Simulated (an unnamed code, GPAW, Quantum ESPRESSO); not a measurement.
# Angle-resolved view of monolayer T-CdI2, part 3 of 7

Aim: the bands that angle-resolved photoemission would see on monolayer T-CdI2, and the vacuum level.

unnamed code, Quantum ESPRESSO 7.5 and GPAW 26.7.0; DFT, PBEsol, plane-wave PAW, default files, scalar-relativistic (the session's first sound run).

So far, gap on the k-mesh (eV): step 2 (the crystal that the slab is cut from) 2.27; step 3 (relaxation) 2.54.

**4. Bands by layer (continued)**

Maxima picked by a test of local sharpness, so broad peaks and shoulders can be missing; peaks within 0.45 eV of a curve's cut are left out. Valence peaks, by row:

```
photon energy (eV)  binding energy (eV)  height (% of the maximum within 13 eV)  main shell  its share (%)
              21.2                7.272                                   37.45       Cd 4d          92.16
              21.2                3.522                                   21.71        I 5p          98.59
              21.2                2.422                                   31.71        I 5p          99.17
              21.2                1.422                                   58.01        I 5p          99.45
              21.2               0.4719                                     100        I 5p           99.4
              40.8                7.272                                     100       Cd 4d          99.81
              40.8               0.4219                                    7.03        I 5p          78.38
               900                11.37                                   10.27        I 5s          87.03
               900                7.272                                     100       Cd 4d          99.24
               900                3.522                                   4.793        I 5p          60.86
               900                1.422                                   8.412        I 5p          93.43
               900               0.4219                                    15.1        I 5p          89.67
              1487                11.37                                   14.87        I 5s          90.64
              1487                7.272                                     100       Cd 4d          98.86
              1487                3.522                                   6.845        I 5p          64.36
              1487                1.422                                   12.47        I 5p          95.17
              1487               0.4219                                   22.03        I 5p          92.82
              5415                11.37                                   77.94        I 5s           97.3
              5415                7.272                                     100       Cd 4d          94.69
              5415                3.522                                   26.94        I 5p          62.28
              5415                2.472                                   26.03        I 5p          94.68
              5415                1.422                                   46.37        I 5p           97.5
              5415               0.4719                                   79.76        I 5p          97.68
```

From the valence-band maximum. Table of planar mean, electrostatic potential by z:

```
z (Å)  planar mean, electrostatic potential (eV)
    0                                       6.41
    1                                       6.41
    2                                       6.41
    3                                       6.41
    4                                       6.41
    5                                       6.39
    6                                       5.90
    7                                      0.521
    8                                     -0.929
    9                                      -2.05
   10                                      -1.24
   11                                      0.321
   12                                       4.46
   13                                       6.32
   14                                       6.41
   15                                       6.41
   16                                       6.41
   17                                       6.41
   18                                       6.41
```

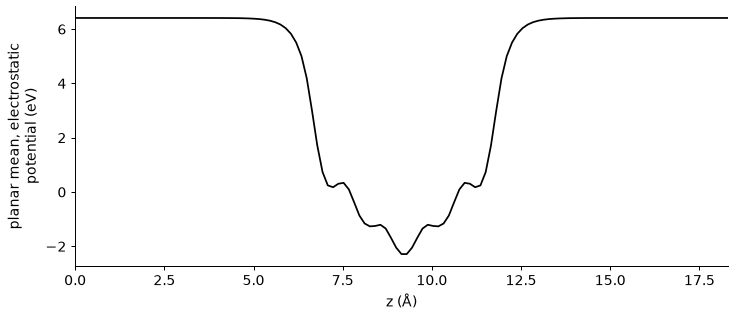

Planar mean, electrostatic potential, plotted against z.

Sums over each group's atoms; left-over states aren't shared out by site. Site centres, by row:

```
  group  element  shell  occupied states  centre of occupied part (eV)  centre up to the window's top (eV)
layer 1        I     5s            1.974                         -11.1                              -10.93
layer 1        I     5p            5.486                        -1.474                              -1.061
layer 2       Cd     5s           0.8339                        -4.719                             -0.1896
layer 2       Cd     4d            9.992                        -7.196                              -7.193
layer 3        I     5s            1.974                         -11.1                              -10.93
layer 3        I     5p            5.486                        -1.474                              -1.061
```

The spectra weight each projected shell by its atomic cross section (Dirac–Hartree–Slater) and angular factor, for linear light with the analyser at 30° from the polarisation. Broadening, on top of any smearing of the DOS itself: a Gaussian of 0.45 eV and a Lorentzian of 0.05 eV plus 0.05 times the binding energy (full widths), Fermi edge at 300 K. Each atom is damped by exp[−depth/(λ cos θ)], θ = 0° from the normal, λ from the universal curve. Curves are cut 10 eV under the photon energy, above any shell that the free atom's threshold puts out of reach, or at the lower edge of the window: 10.3 eV at 21.2 eV, 13.8 eV at 40.8 eV, 13.8 eV at 900 eV, 13.8 eV at 1486.7 eV and 13.8 eV at 5414.7 eV. A star in tables and legends marks shells that hold the states left over by the projection (0.9 % of the filled ones), a stand-in for orbitals that the files don't project on. Dipole terms alone, which is rough above 3 keV; no background, satellites or final-state effects.

How the area divides among the shells (%):

```
shell  21.2 eV  40.8 eV  900 eV  1486.7 eV  5414.7 eV
 I 5s      0.0      0.9     8.8       11.6       29.5
 I 5p     83.8      9.0    17.8       23.7       40.7
Cd 5s      0.0      0.1     0.7        0.9        2.3
Cd 4d     16.0     90.0    72.6       63.6       27.4
```

Regions along c: top from 10.5 to 14.9 Å, middle from 8.6 to 9.8 Å.

States with weight above 0.08 nearest the zero at K of the zone, within the window kept, -3.8 to 6.5 eV (levels that the program groups as degenerate share a row):

```
E (eV)  weight, total  weight, top  weight, middle
 -3.72           1.00         0.22            0.25
 -2.32           2.00         0.56            0.40
 -1.95           1.00         0.36            0.04
 -0.48           2.00         0.64            0.27
  3.27           1.00         0.27            0.27
  6.33           2.00         0.50            0.65
```

States with weight above 0.08 nearest the zero at Γ of the zone, within the window kept, -3.8 to 6.5 eV (levels that the program groups as degenerate share a row):

```
E (eV)  weight, total  weight, top  weight, middle
 -3.19           1.00         0.24            0.29
 -0.69           1.00         0.30            0.12
 -0.31           2.00         0.71            0.12
 -0.01           2.00         0.71            0.18
  2.88           1.00         0.23            0.23
  4.38           1.00         0.28            0.13
  6.06           1.00         0.24            0.03
  6.13           1.00         0.35            0.04
  6.19           2.00         0.34            0.70
```

States with weight above 0.08 nearest the zero at M of the zone, within the window kept, -3.8 to 6.5 eV (levels that the program groups as degenerate share a row):

```
E (eV)  weight, total  weight, top  weight, middle
 -3.81           1.00         0.23            0.25
 -2.84           1.00         0.31            0.14
 -1.42           1.00         0.30            0.17
 -1.39           1.00         0.31            0.12
 -0.35           1.00         0.29            0.17
 -0.15           1.00         0.38            0.06
  2.54           1.00         0.24            0.28
  5.12           1.00         0.29            0.14
  6.38           1.00         0.31            0.19
```

The largest force component on a free atom is 0.030 eV/Å, so the atoms are at rest for these settings too.

**5. With spin–orbit coupling**

This step: DFT, PBEsol, plane-wave PAW, default files, with spin-orbit coupling (unnamed code).

Spin–orbit coupling splits and shifts levels of heavy atoms, so the bands are solved again with spinors.

input.yaml

```yaml
crystal:
  lattice:
    - [4.2862280073, 3.0e-10, 0.0]
    - [-2.1431140039, 3.7119823406, 0.0]
    - [0.0, 0.0, 18.4434457856]
  atoms:
    - { symbol: I, position: [0.0, 0.0, 0.5903979419] }
    - { symbol: Cd, position: [0.3333333333, 0.6666666667, 0.5000188407] }
    - { symbol: I, position: [0.6666666667, 0.3333333333, 0.4096392823] }
kpoints:
  mp_grid: { grid: [6, 6, 1] }
  band_path:
    path:
      - [0.3333333333333, 0.3333333333333, 0.0]
      - [0.0, 0.0, 0.0]
      - [0.5, 0.0, 0.0]
      - [0.3333333333333, 0.3333333333333, 0.0]
    npoints: 20
scf:
  occupations: { method: fermi_dirac, width: 0.02 }
  n_extra_bands: 16
hamiltonian:
  xc: pbesol
  pseudopotentials: { kind: paw_fr }
output:
  forces: true
  write_potential: true
  volumetric_format: []
  fatbands: true
magnetization:
  noncollinear: true
  spin_orbit: true
```

Run with:

```console
$ dft run input.yaml --threads 4 --pin off --max-ram 12288MiB --backend cpu --events-out ev --progress --plain --runs-dir out
```

Numbers of over 12 decimals in the logs are rounded to 6 here.

What it wrote:

```text
[...]
non-collinear run that drives no moment, with spin-orbit: no starting moment large enough to seed its density (crystal.atoms[].spin), no starting occupations that ask for one, no magnetisation constraint and no magnetic field, so the semilocal B_xc is pinned to zero
Crystal: 3 atoms, lattice volume = 293.443 Å³
Basis set: ecut = 420 eV, 5707 PW (Γ), exchange–correlation on 60×60×250 points (8 copies of the dense FFT grid, shifted against one another)
Bands: 70, of which v1, the nominal top of the filled ones, is band 54 counted from 1 (53 counted from 0)
Symmetry: 12 space group operations + 12 with time reversal
[...]
k-points: 7 of 36
Projection manifold: j_resolved (fully-relativistic pseudo-atomic orbitals)
[...]
SCF iter   1: F=—  HF=-23059.218397 eV  |F-HF|=—  |Δ(HF+E_count)|=         —  Δρ=1.18e-2  dr2=1.02e0  dr2_m=0.00e0 (ungated)  ethr=1.93e-3  |M|=0.00e0 ∫|m|=0.00e0 μB  |m|>n=0.0e0 m-floor=0.0e0 τ_xc=0.0e0  β_m=0.30  ⟨swp⟩=4.1  Hψ=1789  notcnv=0
[...]
spin=Noncollinear: Resta preconditioning applied to the charge; magnetization (m_x, m_y, m_z) channels mix plain (no charge-response kernel on spin).
SCF iter   2: F=—  HF=-23058.961201 eV  |F-HF|=—  |Δ(HF+E_count)|=   2.57e-1  Δρ=7.11e-3  dr2=2.57e-1  dr2_m=0.00e0 (ungated)  ethr=1.89e-3  |M|=0.00e0 ∫|m|=0.00e0 μB  |m|>n=0.0e0 m-floor=0.0e0 τ_xc=0.0e0  β_m=0.44  ⟨swp⟩=3.1  Hψ=364  notcnv=0
[...]
SCF iter   8: F=-23058.883783 eV  HF=-23058.883783 eV  |F-HF|=5.74e-9  |Δ(HF+E_count)|=   1.03e-7  Δρ=1.24e-6  dr2=4.09e-9  dr2_m=0.00e0 (ungated)  ethr=1.85e-10  |M|=0.00e0 ∫|m|=0.00e0 μB  |m|>n=0.0e0 m-floor=0.0e0 τ_xc=0.0e0  ⟨swp⟩=18.7  Hψ=2023  notcnv=0
SCF 1 converged in 8 iterations: F = -23058.883783 eV  dr2 = 4.09e-9
[...]
SCF converged after 8 iterations
Magnetization: |M| = 0.0000 μB,  M = (+0.0000, +0.0000, +0.0000) μB
Absolute magnetization: 0.0000 μB (∫|m|)
  site 0: m = (+0.0000, +0.0000, +0.0000) μB, |m| = 0.0000 μB  (R = 1.23 Å)
  site 1: m = (+0.0000, +0.0000, +0.0000) μB, |m| = 0.0000 μB  (R = 1.23 Å)
  site 2: m = (+0.0000, +0.0000, +0.0000) μB, |m| = 0.0000 μB  (R = 1.23 Å)
Free energy (F): -23058.883783 eV
[...]
Internal energy: -23058.883783 eV  (E = F + TS)
E sigma→0 (E₀):  -23058.883783 eV
Fermi energy:    -0.441543 eV
[...]
--- Forces (eV/Å), atoms counted from 1 ---
  atom   1  I      0.00000000    -0.00000000     0.04304534
  atom   2  Cd     0.00000000     0.00000000     0.00000000
  atom   3  I     -0.00000000     0.00000000    -0.04304534
  max |Σ_I F_I| component: 4.21e-30 eV/Å
--- Band table (eV; the first three rows and the last of 7) ---
  k-point 0: bands = [... 50 lower, -1.8251, -1.8251, -1.5463, -1.5463, 1.0295, 1.0295, 2.5026, 2.5026, ... 12 higher]
  k-point 1: bands = [... 50 lower, -2.2202, -2.2202, -1.7490, -1.7490, 1.5270, 1.5270, 3.1686, 3.1686, ... 12 higher]
  k-point 2: bands = [... 50 lower, -2.4432, -2.4432, -1.7803, -1.7803, 1.0690, 1.0690, 3.3252, 3.3252, ... 12 higher]
  k-point 6: bands = [... 50 lower, -2.4104, -2.4104, -2.2351, -2.2351, 1.3951, 1.3951, 4.4157, 4.4157, ... 12 higher]
```

Wall time 56 s (4 threads of Intel Xeon Platinum 8488C (Sapphire Rapids), shared host); peak memory 2 GiB.

This step gave:

| Property | Result |
| --- | --- |
| free energy | -23058.8838 eV |
| Fermi energy | -0.4415 eV |
| gap on the k-mesh | 2.231 eV |
| gap on the path | 2.232 eV |
| least direct gap on the path | 2.478 eV |
| valence top on path | 0 eV |
| ionisation potential, upper face | 6.071 eV |
| upper vacuum level less the lowest empty level (Kohn–Sham affinity) | 3.839 eV |
| ionisation potential, lower face | 6.071 eV |

The electronic bands at the labelled points (eV, zero at the valence-band maximum; v1 is the highest filled band, c1 the lowest empty one):

```
point     v4     v3     v2     v1    c1    c2
    K  -0.86  -0.86  -0.69  -0.69  2.94  2.94
    Γ  -0.28  -0.28   0.00   0.00  2.58  2.58
    M  -0.96  -0.96  -0.25  -0.25  2.23  2.23
    K  -0.86  -0.86  -0.69  -0.69  2.94  2.94
```

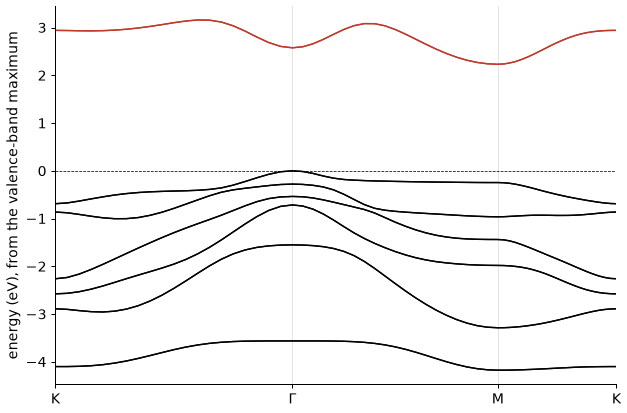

Electronic bands along the path; lines of filled and empty bands in two colours.

The two runs compared:

```
                                                                quantity  this run  base run  difference
                                   ionisation potential, upper face (eV)    6.0706    6.4119      -0.341
upper vacuum level less the lowest empty level (Kohn–Sham affinity) (eV)    3.8391     3.873     -0.0339
                                                  gap on the k-mesh (eV)    2.2315    2.5389      -0.307
```

The two runs differ clearly in the gap on the k-mesh: 2.23 eV against 2.54 eV.

(Part 3 of 7 ends here.)

[Logs are printed without paths, hosts, clocks, repeated set-up lines and the standing remarks that a program may print on its own settings, such as how far it seeks lower states.]

[Hosts, paths, dates, database ids (printed as entryN), source tags and the programs' standing remarks are cut or masked in the printed files.]

[Maps of the electrostatic potential energy from the unnamed code leave out the sawtooth potential of an applied field or a dipole correction, so their vacuum need not be flat; work functions include it.]
